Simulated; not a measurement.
## Run report: Cu, single-point calculation

- system: Cu (P6₃/mmc, 8 atoms in the cell)
- method: DFT PBE, scalar-relativistic, plane waves, PAW, PAW set soft_1, no spin polarisation

The structure derives from a Materials Project entry.

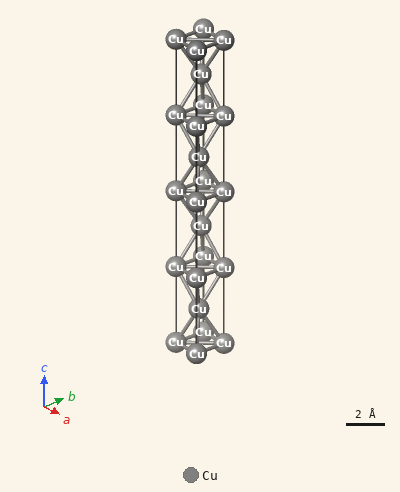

**Figure 1.** The structure as given in the input (ball-and-stick view of the reduced cell, seen slightly off an axis). Near neighbours in the crystal (not all of them lie inside the picture): Cu has 12 Cu at 2.57 Å.

**Input file**
```yaml
crystal:
  lattice:
    - [-2.5663216909, 0.0, 0.0]
    - [-1.2831608454, -2.2224997787, 0.0]
    - [0.0, 0.0, 16.7676722891]
  atoms:
    - { symbol: Cu, position: [0.0, 1.0, 0.0] }
    - { symbol: Cu, position: [0.0, 1.0, 0.5] }
    - { symbol: Cu, position: [0.3333333333, 0.3333333333, 0.125] }
    - { symbol: Cu, position: [0.3333333333, 0.3333333333, 0.625] }
    - { symbol: Cu, position: [0.0, 0.0, 0.25] }
    - { symbol: Cu, position: [0.0, 0.0, 0.75] }
    - { symbol: Cu, position: [0.6666666667, 0.6666666667, 0.375] }
    - { symbol: Cu, position: [0.6666666667, 0.6666666667, 0.875] }
basis:
  ecutwfc: 520.0
kpoints:
  mp_grid: { grid: [17, 17, 3] }
hamiltonian:
  xc: pbe
  pseudopotentials: { kind: paw, paw: { folder: soft_1 } }
scf:
  occupations: { method: gaussian, width: 0.15 }
output:
  forces: true
  stress: true
  eigenvalues: true
  write_density: true
  write_potential: true
  elf: true
  volumetric_format: npy
```

Machine: 4 threads of AMD EPYC (Zen 3), 32 GiB of memory available, shared host.

Launched with:
```bash
dft run input.yaml --threads 4 --pin off --max-ram 8192MiB --backend cpu --events-out ev --progress --plain --runs-dir out
```

**Output**
```
Engine: dft, x86_64-unknown-linux-gnu
Pseudopotentials: kind: paw
Pseudopotential: Cu, paw, valence charge 19, recommended cutoff 420 eV (normal), [file]
Functional definition: PBE
  parameter kappa = 0.804
  parameter beta = 0.06672455060314922
  exchange = pbe_x(kappa = kappa, mu = beta*pi^2/3)
  correlation = pbe_c(beta = beta)
Crystal: 8 atoms, lattice volume = 95.637 Å³
Basis set: ecut = 520 eV, 2583 PW (Γ), exchange–correlation on 40×40×250 points (8 copies of the dense FFT grid, shifted against one another)
Bands: 92, of which v1, the nominal top of the filled ones, is band 76 counted from 1 (75 counted from 0)
Symmetry: 48 space group operations
Space group: P63/mmc (ITA 194), of the structure as read, at distance tolerance 4.6e-5 Å
k-points: 66 of 867
Non-local potential: Cu, projectors of the file, l = 0: 3, l = 1: 2, l = 2: 3, l = 3: 1
PAW form: soft (Blöchl's): semilocal exchange-correlation on the pseudo side does not see the compensation charge
PAW one-centre angular grid: Cu, 590 points (default); XC on 64 Gauss nodes
Initial density: superposition of atomic densities (chi_scale 0.1, normalization cell)
Initial wavefunctions: pseudopotential atomic-orbital guess
Functional: x = pbe(κ = 0.804, μ = 0.2195149727645171), c = pbe(β = 0.06672455060314922)
SCF iter   1: F=—  HF=-53008.777140 eV  |F-HF|=—  |Δ(HF+E_count)|=         —  Δρ=2.66e-1  dr2=4.06e1  ethr=3.10e-3  ⟨swp⟩=5.1  Hψ=18572  notcnv=0  defer=175
preconditioner: auto → Kerker (q_TF=auto, 2.947 Å⁻¹)  [metal: Δε(μ)=0.014 eV  Ē_g=9.747 eV  σ=0.150 eV  W_gap=0.05  n_scr=44 (ndim 8)  ℏωp=35.6 eV  f_vac=0.000  D(μ)=3.35/eV (n_scr^D=12)]
SCF iter   2: F=—  HF=-53002.741765 eV  |F-HF|=—  |Δ(HF+E_count)|=    6.04e0  Δρ=7.12e-2  dr2=3.77e0  ethr=3.10e-3  ⟨swp⟩=2.0  Hψ=11472  notcnv=0  defer=614
SCF iter   3: F=—  HF=-53001.658920 eV  |F-HF|=—  |Δ(HF+E_count)|=    1.08e0  Δρ=4.61e-2  dr2=1.63e0  ethr=2.48e-3  ⟨swp⟩=2.0  Hψ=7087  notcnv=0  defer=621
SCF iter   4: F=—  HF=-53001.369034 eV  |F-HF|=—  |Δ(HF+E_count)|=   2.90e-1  Δρ=9.86e-3  dr2=4.93e-2  ethr=1.07e-3  ⟨swp⟩=2.1  Hψ=8492  notcnv=0  defer=622
SCF iter   5: F=—  HF=-53001.460767 eV  |F-HF|=—  |Δ(HF+E_count)|=   9.17e-2  Δρ=2.54e-3  dr2=3.97e-3  ethr=3.24e-5  ⟨swp⟩=2.1  Hψ=10226  notcnv=0  defer=626
SCF iter   6: F=—  HF=-53001.466266 eV  |F-HF|=—  |Δ(HF+E_count)|=   5.50e-3  Δρ=1.38e-3  dr2=1.11e-3  ethr=2.61e-6  ⟨swp⟩=2.0  Hψ=8452  notcnv=0  defer=626
SCF iter   7: F=—  HF=-53001.466097 eV  |F-HF|=—  |Δ(HF+E_count)|=   1.69e-4  Δρ=3.34e-4  dr2=7.70e-5  ethr=7.28e-7  ⟨swp⟩=2.0  Hψ=8145  notcnv=0  defer=626
SCF iter   8: F=—  HF=-53001.466059 eV  |F-HF|=—  |Δ(HF+E_count)|=   3.77e-5  Δρ=9.89e-5  dr2=6.64e-6  ethr=5.07e-8  ⟨swp⟩=2.7  Hψ=10446  notcnv=0  defer=626
SCF iter   9: F=—  HF=-53001.466060 eV  |F-HF|=—  |Δ(HF+E_count)|=   5.58e-7  Δρ=1.68e-5  dr2=2.00e-7  ethr=4.37e-9  ⟨swp⟩=1.2  Hψ=5503  notcnv=0  defer=626
SCF iter  10: F=-53001.466060 eV  HF=-53001.466060 eV  |F-HF|=6.10e-9  |Δ(HF+E_count)|=   1.41e-8  Δρ=3.97e-6  dr2=1.18e-8  ethr=6.58e-11  ⟨swp⟩=12.1  Hψ=40949  notcnv=0
SCF 1 converged in 10 iterations: F = -53001.466060 eV  dr2 = 1.18e-8
  greatest PAW one-centre occupation: 0.999 electrons in one spin orbital (limit 2), on the Cu atom at site 5 (counted from 0), in its partial waves of l = 0
```

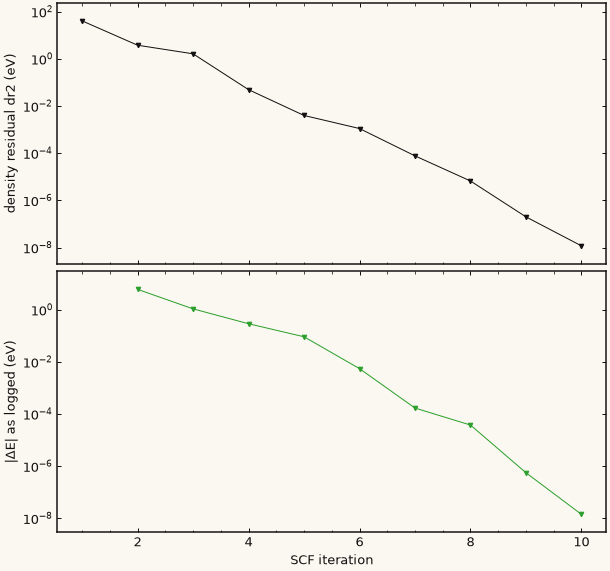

**Figure 2.** Convergence of the self-consistent field: density residual dr2 and size of the energy change against the SCF iteration. The residual falls at every step.

```
SCF converged after 10 iterations
Free energy (F): -53001.466060 eV
Harris-Foulkes:  -53001.466060 eV  (|F-HF|=6.10e-9)
Internal energy: -53001.434831 eV  (E = F + TS)
E sigma→0 (E₀):  -53001.450445 eV
Entropy (-TS):   -0.031229 eV (-3.904 meV/atom)
Fermi energy:    16.145818 eV
--- Per-component energies (eV) ---
  E_band       = -2972.938788
  E_kinetic    = 2089.869010
  E_local      = -36220.521550  (includes V_loc(G=0)·N_el)
  E_nonlocal   = 7129.391893
  E_hartree    = 15342.004831
  E_xc         = -550.767831
  E_vxc        = -711.140282  (∫ρ·V_xc dr)
  E_paw        = -14526.770263  (= ΣΔE_a)
  E_vpaw       = -5944.557986  (= ΣTr[D̂ρ^β])
  E_aug_tail   = 0.002510  (compensation charges beyond the density's cutoff)
  E_ewald      = -26264.643431
  E_smearing   = -0.031229  (= −TS)
  E_closure    = 0.000000  (closes the sum)
  Σ components = -53001.466060   (vs F -53001.466060, Δ=0.00e0)
--- Forces (eV/Å), atoms counted from 1 ---
  atom   1  Cu    -0.00000000     0.00000000     0.00000000
  atom   2  Cu    -0.00000000     0.00000000     0.00000000
  atom   3  Cu    -0.00000000    -0.00000000     0.00000000
  atom   4  Cu    -0.00000000    -0.00000000     0.00000000
  atom   5  Cu    -0.00000000    -0.00000000     0.00000000
  atom   6  Cu    -0.00000000    -0.00000000     0.00000000
  atom   7  Cu     0.00000000     0.00000000     0.00000000
  atom   8  Cu     0.00000000     0.00000000     0.00000000
  max |Σ_I F_I| component: 1.34e-17 eV/Å
--- Stress (GPa, compression-positive) ---
       -0.465668      -0.000000      -0.000000
        0.000000      -0.465668      -0.000000
       -0.000000      -0.000000       0.693879
  P = ⅓ Tr σ = -0.0792 GPa (-0.792 kbar)
--- Band table (eV; the first three rows and the last of 66) ---
  k-point 0: bands = ["-96.4581", "-96.4563", "-96.4563", "-96.4529", "-96.4498", "-96.4464", "-96.4464", "-96.4445", "-53.8705", "-53.8556", "-53.8556", "-53.8209", "-53.8179", "-53.7914", "-53.7914", "-53.7892", "-53.7892", "-53.7892", "-53.7892", "-53.7852", "-53.7852", "-53.7833", "-53.7833", "-53.7818", "-53.7818", "-53.7778", "-53.7778", "-53.7778", "-53.7778", "-53.7756", "-53.7756", "-53.7683", "6.7822", "7.3392", "7.3392", "8.8826", "8.8868", "10.6032", "10.6032", "11.0653", "12.8722", "12.8795", "13.0168", "13.0168", "13.0939", "13.0939", "13.1062", "13.1062", "13.1211", "13.1514", "13.1514", "13.1514", "13.1514", "13.2231", "13.2231", "13.2231", "13.2231", "13.2779", "13.2779", "13.3118", "13.3118", "13.5088", "13.5088", "13.7878", "13.7878", "13.9035", "13.9035", "13.9035", "13.9035", "14.0263", "14.0263", "14.1869", "14.1869", "14.3510", "14.3510", "14.3510", "14.3510", "14.4673", "14.4673", "15.0766", "19.7725", "22.8880", "22.8880", "28.4019", "28.4020", "34.7288", "34.7288", "37.1988", "37.5079", "37.5079", "37.6884", "37.6884"]
  k-point 1: bands = ["-96.4579", "-96.4573", "-96.4550", "-96.4537", "-96.4490", "-96.4477", "-96.4454", "-96.4448", "-53.8687", "-53.8637", "-53.8450", "-53.8327", "-53.8061", "-53.7938", "-53.7911", "-53.7911", "-53.7904", "-53.7904", "-53.7877", "-53.7877", "-53.7861", "-53.7861", "-53.7809", "-53.7809", "-53.7793", "-53.7793", "-53.7766", "-53.7766", "-53.7758", "-53.7758", "-53.7751", "-53.7700", "6.8448", "7.0317", "7.7604", "8.2830", "9.5246", "10.1300", "10.8907", "11.0268", "12.8987", "12.9247", "12.9541", "13.0715", "13.1024", "13.1024", "13.1082", "13.1098", "13.1161", "13.1161", "13.1256", "13.1256", "13.1409", "13.1409", "13.2325", "13.2325", "13.2596", "13.2596", "13.2638", "13.2638", "13.2968", "13.2968", "13.8050", "13.8050", "13.8486", "13.8486", "13.9582", "13.9582", "14.0045", "14.0045", "14.1204", "14.2166", "14.2166", "14.2805", "14.2805", "14.4121", "14.4121", "14.4530", "14.4530", "14.7679", "20.2412", "21.3877", "24.5937", "26.4423", "30.4514", "32.5705", "36.8151", "37.2348", "37.3399", "37.7378", "37.7378", "37.7647"]
  k-point 2: bands = ["-96.4577", "-96.4559", "-96.4559", "-96.4526", "-96.4495", "-96.4462", "-96.4462", "-96.4443", "-53.8694", "-53.8549", "-53.8549", "-53.8213", "-53.8185", "-53.7939", "-53.7922", "-53.7917", "-53.7917", "-53.7900", "-53.7900", "-53.7869", "-53.7858", "-53.7857", "-53.7857", "-53.7837", "-53.7825", "-53.7783", "-53.7783", "-53.7782", "-53.7781", "-53.7781", "-53.7761", "-53.7688", "6.8931", "7.4476", "7.4476", "8.9823", "8.9865", "10.6848", "10.6848", "11.1320", "12.8174", "12.8531", "12.9811", "12.9811", "13.0654", "13.0727", "13.1102", "13.1147", "13.1147", "13.1304", "13.1365", "13.1887", "13.1887", "13.2089", "13.2089", "13.2521", "13.2521", "13.2830", "13.3158", "13.3289", "13.3469", "13.3753", "13.3753", "13.7285", "13.7560", "13.8918", "13.8918", "13.8938", "13.8938", "14.0376", "14.0392", "14.1188", "14.1830", "14.2132", "14.3564", "14.3564", "14.4720", "14.5730", "14.5730", "15.6045", "19.8015", "22.9663", "22.9663", "28.4894", "28.4896", "34.7988", "34.7988", "35.2820", "35.7574", "35.7574", "36.4262", "36.7246"]
  k-point 65: bands = ["-96.4431", "-96.4431", "-96.4430", "-96.4430", "-96.4399", "-96.4398", "-96.4398", "-96.4398", "-53.8565", "-53.8557", "-53.8556", "-53.8550", "-53.8511", "-53.8507", "-53.8459", "-53.8453", "-53.8424", "-53.8405", "-53.8395", "-53.8386", "-53.8306", "-53.8295", "-53.8270", "-53.8246", "-53.8093", "-53.8050", "-53.7983", "-53.7980", "-53.7967", "-53.7964", "-53.7948", "-53.7929", "12.0175", "12.0289", "12.0415", "12.0422", "12.0998", "12.1270", "12.1425", "12.1976", "12.1983", "12.2205", "12.3041", "12.3151", "12.3291", "12.3496", "12.4067", "12.4323", "12.7916", "12.8532", "12.8749", "12.9019", "12.9403", "12.9573", "13.0033", "13.0426", "13.6044", "13.6152", "13.6576", "13.6756", "13.9552", "13.9851", "14.0022", "14.0680", "14.3014", "14.3331", "14.3862", "14.4017", "14.4330", "14.4331", "14.4451", "14.4668", "18.6918", "18.8010", "18.9074", "18.9516", "19.5636", "19.5765", "19.7495", "19.8584", "20.5050", "20.6743", "21.1192", "21.2256", "21.9845", "22.5109", "22.7176", "22.8605", "23.5640", "24.0418", "24.9230", "25.4935"]
```

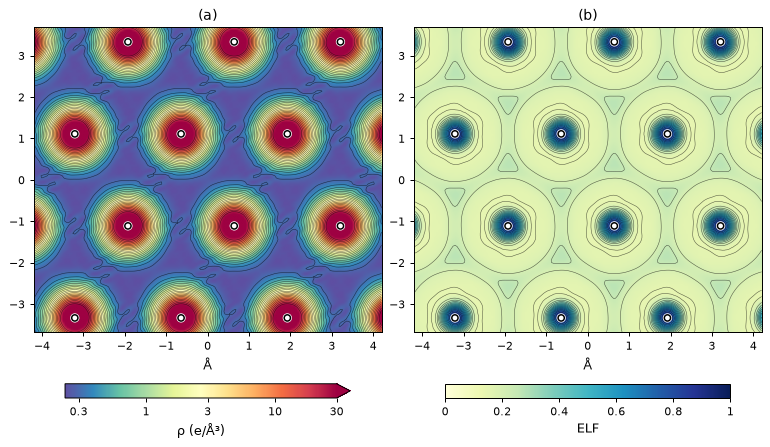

**Figure 3.** (a) valence electron density; (b) electron localisation function on the (001) plane of the calculation cell. Circles mark the nuclei in the plane (Cu). Cu–Cu (2.57 Å): the density is about 0.26 e/Å³ at the midpoint; the ELF is about 0.20 at the midpoint; no shared electron pair. Away from the nuclei the density in this plane falls to 0.24 e/Å³ at its lowest. The strong features right at Cu lie inside the PAW spheres (semicore, d or f shells) and say nothing about bonding. In a PAW calculation such maps are meaningful between the atoms, not at the nuclei.

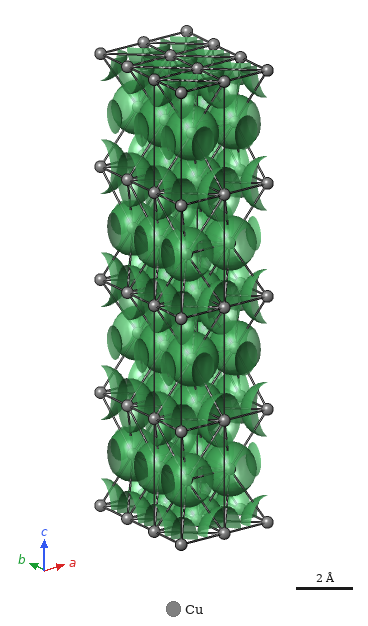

**Figure 4.** Isosurface of the valence electron density at 0.4 e/Å³ (green), seen slightly off an axis. Sticks mark near contacts. The outline is the calculation cell. At this value the density breaks into separate islands; it holds about 90 % of the electrons treated as valence (semicore included). It is pinched off along the Cu–Cu (2.57 Å) contacts. On the grid the lowest density along these lines, outside the cores, is 0.26 e/Å³ (Cu–Cu, 2.57 Å).

**Results in brief**

- outcome: converged
- space group (tolerance 0.01 Å): P6₃/mmc (194)
- electrons treated: 152
- free energy: −53001.4661 eV
- Fermi energy: 16.146 eV
- gap on the k-point mesh: none (metallic)
- pressure: −0.08 GPa
- largest force (length of the vector): under 0.001 eV/Å
- wall time: 13 s (CPU time 52 s)
- peak memory: 0.95 GiB
